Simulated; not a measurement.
# Band gap of P2Ru (Pnnm) from density functionals to GW

Wanted: a ladder of band gaps for P2Ru (Pnnm), from density functionals to G0W0.

Calculated with an electronic-structure code; density functionals, hybrids and G0W0, plane waves, PAW.

### 1. The structure

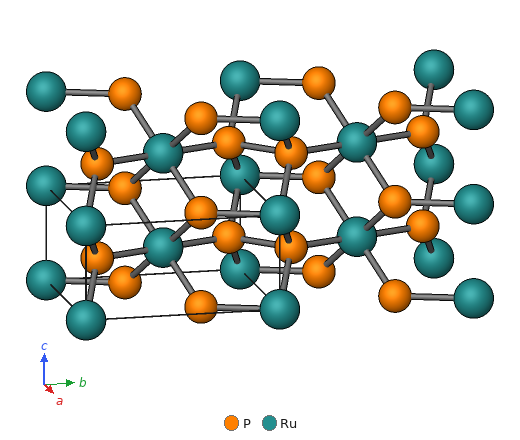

The starting structure, seen slightly off an axis (phosphorus orange, ruthenium teal). 1×2×2 cells are drawn. Some periodic images of atoms are drawn too.

The cell and positions come from the Crystallography Open Database and are kept as given unless a step says otherwise.

The logs state that the PAW files were generated under PBE.

### 2. LDA on the 4×4×8 mesh

Levels along a band path and on the mesh show where this functional puts the band edges.

This step: DFT, LDA, plane waves, PAW; PAW set soft_1.

input.yaml reads:

```yaml
crystal:
  lattice:
    - [5.1169, 0.0, 0.0]
    - [0.0, 5.8915, 0.0]
    - [0.0, 0.0, 2.8709]
  atoms:
    - { symbol: P, position: [0.1617, 0.3727, 0.0] }
    - { symbol: P, position: [0.8383, 0.6273, 0.0] }
    - { symbol: P, position: [0.6617, 0.1273, 0.5] }
    - { symbol: P, position: [0.3383, 0.8727, 0.5] }
    - { symbol: Ru, position: [0.0, 0.0, 0.0] }
    - { symbol: Ru, position: [0.5, 0.5, 0.5] }
kpoints:
  mp_grid: { grid: [4, 4, 8] }
  band_path:
    path:
      - [[0.0, 0.0, 0.0], [0.5, 0.0, 0.0], [0.5, 0.5, 0.0], [0.0, 0.5, 0.0], [0.0, 0.0, 0.0], [0.0, 0.0, 0.5], [0.5, 0.0, 0.5], [0.5, 0.5, 0.5], [0.0, 0.5, 0.5], [0.0, 0.0, 0.5]]
      - [[0.5, 0.0, 0.0], [0.5, 0.0, 0.5]]
      - [[0.0, 0.5, 0.0], [0.0, 0.5, 0.5]]
      - [[0.5, 0.5, 0.0], [0.5, 0.5, 0.5]]
    npoints: 10
hamiltonian:
  xc: lda
  pseudopotentials: { kind: paw, paw: { folder: soft_1 }, xc_functional: pbe }
scf:
  occupations: { method: fermi_dirac, width: 0.02 }
  n_extra_bands: 6
output:
  eigenvalues: true
```

On the command line:

```console
> dft run input.yaml --threads 24 --pin off --max-ram 82944MiB --backend cuda --events-out ev --progress --plain --runs-dir out --devices 1 --max-vram 78GiB
```

Numbers of over 12 decimals in the logs are rounded to 6 here.

The program printed:

```text
scf.n_extra_bands = 6 over 26 filled bands (N_el = 52.0): the run solves 32 bands
GPUs: using 1 of 1 available (devices: 1).
Engine: dft, aarch64-unknown-linux-gnu
Pseudopotentials: kind: paw
Pseudopotential: P, paw, valence charge 5, recommended cutoff 420 eV (normal), soft_1/P.paw
Pseudopotential: Ru, paw, valence charge 16, recommended cutoff 420 eV (normal), soft_1/Ru.paw
Functional definition: SPW92
  exchange = slater_x
  correlation = pw_c
device memory: the entry about to start is reckoned to put 2.3 GiB on a device that reports 171.9 GiB free (of which the cap on the GPU budget leaves the run 78.0 GiB)
GPU FFT provider: cuFFT
GPU libraries: cuBLAS 13.8.1, cuFFT 12.4.0, cuSOLVER 12.3.2
GPU matrix products: emulated (plane waves: as basis.precision tells), large ones in fixed point in workspaces of 1.00 GiB
Crystal: 6 atoms, lattice volume = 86.547 Å³
Basis set: ecut = 420 eV, 1671 PW (Γ)
Bands: 32, of which v1, the nominal top of the filled ones, is band 26 counted from 1 (25 counted from 0)
Symmetry: 8 space group operations
Space group: Pnnm (ITA 58), of the structure as read, at distance tolerance 4.4e-5 Å
k-points: 45 of 128
Non-local potential: P, projectors of the file, l = 0: 2, l = 1: 2, l = 2: 1
Non-local potential: Ru, projectors of the file, l = 0: 3, l = 1: 2, l = 2: 2, l = 3: 1
PAW form: soft (Blöchl's): semilocal exchange-correlation on the pseudo side does not see the compensation charge
PAW frozen core: P, regenerated for the run's functional, and the local potential with it (the file was generated under x = pbe(κ = 0.804, μ = 0.219515), c = pbe(β = 0.066725))
PAW frozen core: Ru, regenerated for the run's functional, and the local potential with it (the file was generated under x = pbe(κ = 0.804, μ = 0.219515), c = pbe(β = 0.066725))
PAW one-centre angular grid: P, 110 points (default); XC on 64 Gauss nodes
PAW one-centre angular grid: Ru, 590 points (default); XC on 64 Gauss nodes
Initial density: superposition of atomic densities (chi_scale 0.1, normalization cell, long waves kept (reshape's long-wave potential 0.00 eV rms))
Initial wavefunctions: pseudopotential atomic-orbital guess
GPU buffer pool allocated for 28800 grid points (all kernels)
GPU transforms: local potential and band sums: pruned to the plane-wave sphere, on 36×40×20
Functional: x = slater, c = lda
SCF iter   1: F=—  HF=-14426.518166 eV  |F-HF|=—  |Δ(HF+E_count)|=         —  Δρ=9.54e-2  dr2=7.73e0  ethr=3.10e-3  ⟨swp⟩=9.5  Hψ=7904  notcnv=0
preconditioner: auto → Resta (q_TF=auto, 2.506 Å⁻¹)  ε∞=10.2  [insulator: Δε(μ)=0.579 eV  Ē_g=7.907 eV  σ=0.020 eV  W_gap=1.00  n_scr=22 (ndim 8)  ℏωp=23.9 eV  f_vac=0.000  D(μ)=0.00/eV (n_scr^D=0)  ε∞_Penn≈10.2]
SCF iter   2: F=—  HF=-14425.079221 eV  |F-HF|=—  |Δ(HF+E_count)|=    1.44e0  Δρ=4.28e-2  dr2=1.21e0  ethr=3.10e-3  ⟨swp⟩=3.0  Hψ=2997  notcnv=0  defer=42
SCF iter   3: F=—  HF=-14424.779915 eV  |F-HF|=—  |Δ(HF+E_count)|=   2.99e-1  Δρ=8.03e-3  dr2=4.06e-2  ethr=2.32e-3  ⟨swp⟩=2.1  Hψ=2115  notcnv=0  defer=42
SCF iter   4: F=—  HF=-14424.771069 eV  |F-HF|=—  |Δ(HF+E_count)|=   8.85e-3  Δρ=1.08e-3  dr2=1.05e-3  ethr=7.82e-5  ⟨swp⟩=3.0  Hψ=2858  notcnv=0  defer=67
SCF iter   5: F=—  HF=-14424.770954 eV  |F-HF|=—  |Δ(HF+E_count)|=   1.16e-4  Δρ=2.60e-4  dr2=6.34e-5  ethr=2.03e-6  ⟨swp⟩=2.3  Hψ=2473  notcnv=0  defer=67
SCF iter   6: F=—  HF=-14424.770881 eV  |F-HF|=—  |Δ(HF+E_count)|=   7.20e-5  Δρ=5.16e-5  dr2=2.33e-6  ethr=1.22e-7  ⟨swp⟩=2.3  Hψ=2056  notcnv=0  defer=67
SCF iter   7: F=-14424.770881 eV  HF=-14424.770881 eV  |F-HF|=7.50e-9  |Δ(HF+E_count)|=   4.18e-7  Δρ=6.29e-6  dr2=3.34e-8  ethr=1.92e-10  ⟨swp⟩=8.0  Hψ=5733  notcnv=0
SCF 1 converged in 7 iterations: F = -14424.770881 eV  dr2 = 3.34e-8
[...]
device memory: the entry about to start is reckoned to put 4.1 GiB on a device that reports 171.9 GiB free (of which the cap on the GPU budget leaves the run 78.0 GiB)
NSCF: frozen V_eff on 124 k-points, pencils in batches of 32, up to order 144
SCF converged after 7 iterations
Free energy (F): -14424.770881 eV
Harris-Foulkes:  -14424.770881 eV  (|F-HF|=7.50e-9)
Internal energy: -14424.770881 eV  (E = F + TS)
E sigma→0 (E₀):  -14424.770881 eV
Entropy (-TS):   -0.000000 eV (-0.000 meV/atom)
Fermi energy:    13.821302 eV
--- Per-component energies (eV) ---
  E_band       = -257.505539
  E_kinetic    = 1208.317961
  E_local      = -4244.242310  (includes V_loc(G=0)·N_el)
  E_nonlocal   = 968.288528
  E_hartree    = 1552.806443
  E_xc         = -633.006748
  E_vxc        = -682.309384  (∫ρ·V_xc dr)
  E_paw        = -8881.712166  (= ΣΔE_a)
  E_vpaw       = -613.168512  (= ΣTr[D̂ρ^β])
  E_aug_tail   = 0.001115  (compensation charges beyond the density's cutoff)
  E_ewald      = -4396.836480
  E_core_change = 1.612775  (= ΣΔE_core)
  E_smearing   = -0.000000  (= −TS)
  E_closure    = 0.000000  (closes the sum)
  Σ components = -14424.770881   (vs F -14424.770881, Δ=0.00e0)
--- Band table (eV; the first three rows and the last of 45) ---
  k-point 0: bands = [... 22 lower, 12.3714, 12.7511, 13.0517, 13.3159, 15.1493, 16.6596, 17.0372, 17.5378, ... 2 higher]
  k-point 1: bands = [... 22 lower, 12.3322, 12.5061, 12.6037, 13.0595, 14.3536, 15.5135, 16.9713, 17.5368, ... 2 higher]
  k-point 2: bands = [... 22 lower, 12.2085, 12.2753, 12.5288, 12.7050, 14.0451, 14.3877, 16.6973, 16.7695, ... 2 higher]
  k-point 44: bands = [... 22 lower, 12.0503, 12.0503, 13.2975, 13.2975, 15.1306, 15.1306, 16.2853, 16.2853, ... 2 higher]
```

It took 1.3 s on 1 × NVIDIA GB200 (shared by 2 runs) with 24 threads of Arm Neoverse V2, shared host; peak memory 1.1 GiB; 3 s of CPU time.

In the SCF lines HF is the Harris–Foulkes energy and dr2 the Hartree energy of the density residual, in eV; the loop may stop once dr2 is under the threshold and the program's other checks hold. Hψ counts applications of the Hamiltonian.

This step gave:

```
filled bands         : 26
gap                  : 0.4555 eV
valence top at       : T
conduction bottom at : k = (0.000, 0.000, 0.250)
least direct gap     : 0.9482 eV
```

Over mesh and path the gap is 0.456 eV, from k = (0.000, 0.500, 0.500) to k = (0.000, 0.000, 0.250). The least direct gap found is 0.948 eV, at k = (0.000, 0.250, 0.250).

### 3. LDA+SOC on the 4×4×8 mesh

This run has two-component orbitals with spin-orbit coupling.

This step: DFT, LDA with spin-orbit coupling, plane waves, PAW; PAW set soft_1.

input.yaml, the sections that differ from step 2:

```yaml
kpoints:
  mp_grid: { grid: [4, 4, 8] }
  band_path:
    path:
      - [0.0, 0.0, 0.0]
      - [0.5, 0.0, 0.0]
      - [0.5, 0.5, 0.0]
      - [0.0, 0.5, 0.0]
      - [0.0, 0.0, 0.5]
      - [0.5, 0.0, 0.5]
      - [0.5, 0.5, 0.5]
      - [0.0, 0.5, 0.5]
      - [0.0, 0.0, 0.25]
      - [0.0, 0.25, 0.25]
    npoints: 1
hamiltonian:
  xc: lda
  pseudopotentials: { kind: paw_fr, paw: { folder: soft_1 }, xc_functional: pbe }
scf:
  occupations: { method: fermi_dirac, width: 0.02 }
  n_extra_bands: 12
magnetization:
  noncollinear: true
  spin_orbit: true
# crystal, output: as in step 2
```

The program printed:

```text
[...]
GPUs: using 1 of 1 available (devices: 1).
[...]
non-collinear run that drives no moment, with spin-orbit: no starting moment large enough to seed its density (crystal.atoms[].spin), no starting occupations that ask for one, no magnetisation constraint and no magnetic field, so the semilocal B_xc is pinned to zero
concurrent solve slots: 23 of 24 are kept, ahead of what memory takes: no pass of the eigensolver takes more rounds on 23
[...]
GPU FFT provider: cuFFT
GPU libraries: cuBLAS 13.8.1, cuFFT 12.4.0, cuSOLVER 12.3.2
[...]
Crystal: 6 atoms, lattice volume = 86.547 Å³
Basis set: ecut = 420 eV, 1671 PW (Γ)
Bands: 64, of which v1, the nominal top of the filled ones, is band 52 counted from 1 (51 counted from 0)
Symmetry: 8 space group operations + 8 with time reversal
[...]
k-points: 45 of 128
[...]
site 2: m = (+0.0000, +0.0000, +0.0000) μB, |m| = 0.0000 μB  (R = 0.92 Å)
  site 3: m = (+0.0000, +0.0000, +0.0000) μB, |m| = 0.0000 μB  (R = 0.92 Å)
  site 4: m = (+0.0000, +0.0000, +0.0000) μB, |m| = 0.0000 μB  (R = 0.97 Å)
  site 5: m = (+0.0000, +0.0000, +0.0000) μB, |m| = 0.0000 μB  (R = 0.97 Å)
Free energy (F): -14427.820730 eV
[...]
Internal energy: -14427.820730 eV  (E = F + TS)
E sigma→0 (E₀):  -14427.820730 eV
Entropy (-TS):   -0.000000 eV (-0.000 meV/atom)
Fermi energy:    13.826525 eV
[...]
--- Band table (eV; the first three rows and the last of 45) ---
  k-point 0: bands = [... 48 lower, 13.0601, 13.0601, 13.3337, 13.3337, 15.1500, 15.1500, 16.6596, 16.6596, ... 8 higher]
  k-point 1: bands = [... 48 lower, 12.6149, 12.6149, 13.0789, 13.0789, 14.3582, 14.3582, 15.5147, 15.5147, ... 8 higher]
  k-point 2: bands = [... 48 lower, 12.5208, 12.5208, 12.7230, 12.7230, 14.0526, 14.0526, 14.3902, 14.3902, ... 8 higher]
  k-point 44: bands = [... 48 lower, 13.2967, 13.2967, 13.2967, 13.2967, 15.1343, 15.1343, 15.1343, 15.1343, ... 8 higher]
[key lines of the parts left out:]
SCF converged after 8 iterations
Magnetization: |M| = 0.0000 μB,  M = (+0.0000, +0.0000, +0.0000) μB
```

Run time: 1.8 s. Hardware: 1 × NVIDIA GB200 (shared by 2 runs) with 24 threads; peak memory 1.1 GiB.

Numbers from this step:

* gap: 0.4478 eV
* valence top at: T
* conduction bottom at: k = (0.000, 0.000, 0.250)
* least direct gap: 0.9411 eV

Over mesh and listed points the gap is 0.448 eV, from k = (0.000, 0.500, 0.500) to k = (0.000, 0.000, 0.250). The least direct gap found is 0.941 eV, at k = (0.000, 0.250, 0.250). LDA+SOC against LDA: 0.448 − 0.456 = −0.008 eV, with the same mesh, set of files (read in its fully relativistic form for the spin-orbit run) and cutoff, and both edges at the same k points. The spin-orbit run sees mesh and listed points alone, so its gap is an upper bound: the coupling can move an edge off these points, and the change over the zone, its sign included where it is small, is not known.

### 4. HSE06 on the 4×4×6 mesh

HSE06 mixes in a quarter of exact exchange at short range.

This step: DFT, HSE06, plane waves, PAW; PAW set soft_1.

input.yaml, the sections that differ from step 3:

```yaml
kpoints:
  mp_grid: { grid: [4, 4, 6] }
  band_path:
    path:
      - [0.0, 0.0, 0.0]
      - [0.5, 0.0, 0.0]
      - [0.5, 0.5, 0.0]
      - [0.0, 0.5, 0.0]
      - [0.0, 0.0, 0.5]
      - [0.5, 0.0, 0.5]
      - [0.5, 0.5, 0.5]
      - [0.0, 0.5, 0.5]
      - [0.0, 0.0, 0.25]
      - [0.0, 0.25, 0.25]
    npoints: 1
hamiltonian:
  xc: hse06
  pseudopotentials: { kind: paw, paw: { folder: soft_1 } }
scf:
  occupations: { method: fixed }
  n_extra_bands: 6
# crystal, output: as in step 3
# magnetization: removed
```

The program printed:

```text
[...]
GPUs: using 1 of 1 available (devices: 1).
[...]
davidson cushion auto → on  (no smearing: the cushion is to keep the highest requested band from converging to the state above it; pin scf.eigensolver.cushion to override)
[...]
GPU FFT provider: cuFFT
GPU libraries: cuBLAS 13.8.1, cuFFT 12.4.0, cuSOLVER 12.3.2
[...]
Crystal: 6 atoms, lattice volume = 86.547 Å³
Basis set: ecut = 420 eV, 1671 PW (Γ)
[...]
Fermi energy:    13.351813 eV
[...]
--- Band table (eV; the first three rows and the last of 36) ---
  k-point 0: bands = [... 22 lower, 11.7557, 12.3919, 12.4093, 12.6394, 15.6107, 17.3327, 17.6936, 18.2168, ... 2 higher]
  k-point 1: bands = [... 22 lower, 11.7685, 12.0220, 12.0245, 12.2637, 14.4922, 15.5106, 17.5584, 17.9837, ... 2 higher]
  k-point 2: bands = [... 22 lower, 11.4382, 12.1159, 12.3019, 12.4490, 14.7554, 14.8360, 16.9947, 17.0761, ... 2 higher]
  k-point 35: bands = [... 22 lower, 11.4249, 11.4249, 12.9804, 12.9804, 15.8290, 15.8290, 16.9923, 16.9923, ... 2 higher]
[key lines of the parts left out:]
Free energy (F): -14790.133521 eV
```

Wall time 6.1 s (1 × NVIDIA GB200 (shared by 2 runs) with 24 threads); peak memory 1.8 GiB.

Numbers from this step:

| Item | Value |
| --- | --- |
| gap | 1.076 eV |
| valence top at | T |
| conduction bottom at | k = (0.000, 0.000, 0.250) |
| least direct gap | 1.804 eV |
| exact-exchange fraction | 0.25 |

Over mesh and listed points the gap is 1.076 eV, from k = (0.000, 0.500, 0.500) to k = (0.000, 0.000, 0.250). The least direct gap found is 1.804 eV, at k = (0.000, 0.250, 0.250). On the 4×4×6 mesh alone the same run gives 1.140 eV, so that mesh misses an edge of HSE06: 1.140 − 1.076 = +0.064 eV. HSE06 against LDA: 1.076 − 0.456 = +0.620 eV. The runs also differ in mesh (4×4×8 and 4×4×6), so how much of this comes from the functional alone is not known. The program's warnings for this run: metallic iterate.

### 5. G0W0@LDA, 4×4×6 mesh, 555 empty bands, screening to 200 eV, PAW set soft_1 files

G0W0 replaces the xc potential by a self-energy built once from the orbitals of the start. Levels are corrected in the window of bands that the input names, at points of the mesh.

This step: G0W0 on LDA, plane waves, PAW; PAW set soft_1.

input.yaml reads:

```yaml
crystal:
  lattice:
    - [5.1169, 0.0, 0.0]
    - [0.0, 5.8915, 0.0]
    - [0.0, 0.0, 2.8709]
  atoms:
    - { symbol: P, position: [0.1617, 0.3727, 0.0] }
    - { symbol: P, position: [0.8383, 0.6273, 0.0] }
    - { symbol: P, position: [0.6617, 0.1273, 0.5] }
    - { symbol: P, position: [0.3383, 0.8727, 0.5] }
    - { symbol: Ru, position: [0.0, 0.0, 0.0] }
    - { symbol: Ru, position: [0.5, 0.5, 0.5] }
kpoints:
  mp_grid: { grid: [4, 4, 6] }
hamiltonian:
  xc: lda
  pseudopotentials: { kind: paw, paw: { folder: soft_1 }, xc_functional: pbe }
scf:
  occupations: { method: fixed }
gw:
  n_empty_bands: 555
  ecut_chi: 200.0
  qp_bands: [v2, c2]
  qp_kpoints: band_edges
  screening: { model: contour_deformation }
```

The program printed:

```text
GPUs: using 1 of 1 available (devices: 1).
[...]
Crystal: 6 atoms, lattice volume = 86.547 Å³
Basis set: ecut = 420 eV, 1671 PW (Γ)
Bands: 32, of which v1, the nominal top of the filled ones, is band 26 counted from 1 (25 counted from 0)
Symmetry: 8 space group operations
[...]
k-points: 36 of 96
[...]
20    26     13.0857   -26.7061     3.2556   -23.6462  0.7170    13.2806    13.2814  root
    20    27     16.5035   -15.9624    -4.3575   -20.7658  0.7534    16.9524    16.9493  root
[...]
35    25     13.2976   -18.8233     1.3935   -17.2328  0.7624    13.1001    13.1006  root
    35    26     13.2976   -18.8233     1.3935   -17.2328  0.7624    13.1001    13.1006  root
    35    27     15.1270   -19.0132    -4.3656   -23.9160  0.7240    15.6713    15.6642  root
    35    28     15.1270   -19.0132    -4.3656   -23.9160  0.7240    15.6713    15.6642  root
[key lines of the parts left out:]
SCF converged after 8 iterations
Free energy (F): -14424.761857 eV
```

Elapsed: 29 s, on 1 × NVIDIA GB200 (shared by 2 runs) with 24 threads; peak memory 3.7 GiB.

This step gave:

* bands summed: 581
* RPA ε∞ on this mesh (eigenvalues): 17.23, 21.31, 22.17
* plane waves in the screening matrix: 549
* G0W0 gap over the corrected points: 0.8948 eV
* k of the valence top: 0, 0, 0
* k of the conduction bottom: 0, 0, 0.1667
* starting gap on the mesh: 0.5418 eV
* Z at the valence top: 0.7188
* Z at the conduction bottom: 0.7516
* least direct G0W0 gap over the corrected points: 1.358 eV

Over 29 of 36 irreducible mesh points the G0W0 gap is 0.895 eV, from k = Γ to k = (0.000, 0.000, 0.167). The LDA gap of this run on the mesh is 0.542 eV. Other states bound it: the two that bound the G0W0 gap lie 0.819 eV apart in LDA, so state for state the correction is 0.895 − 0.819 = +0.076 eV, while gap against gap it is 0.895 − 0.542 = +0.353 eV.

(Continued in part 2 of 2.)

[Paths, hosts, dates, memory and timing lines, banners, echoed tables and standing remarks are left out of the program output.]

[Logs are printed without paths, hosts, clocks, repeated set-up lines and the standing remarks that a program may print on its own settings, such as how far it seeks lower states.]

[Runs of the session that timed out or met a known fault of the program may be left out.]

[Cells called generated may have been cut or substituted from an entry of the Crystallography Open Database or the Materials Project.]

[Hosts, paths, dates, database ids (printed as entryN), source tags and the programs' standing remarks are cut or masked in the printed files.]

[Where an RPA ε∞ is given, it is that of the G0W0 mesh and is not shown converged in it. Names of k-points follow the symmetry that the program found, which can be lower than the space group named. Band edges on a path are those of the sampled points; other points can move an edge, and change direct to indirect where valleys lie close.]

[Hybrid gaps are those of their k-mesh and are not shown converged in it.]
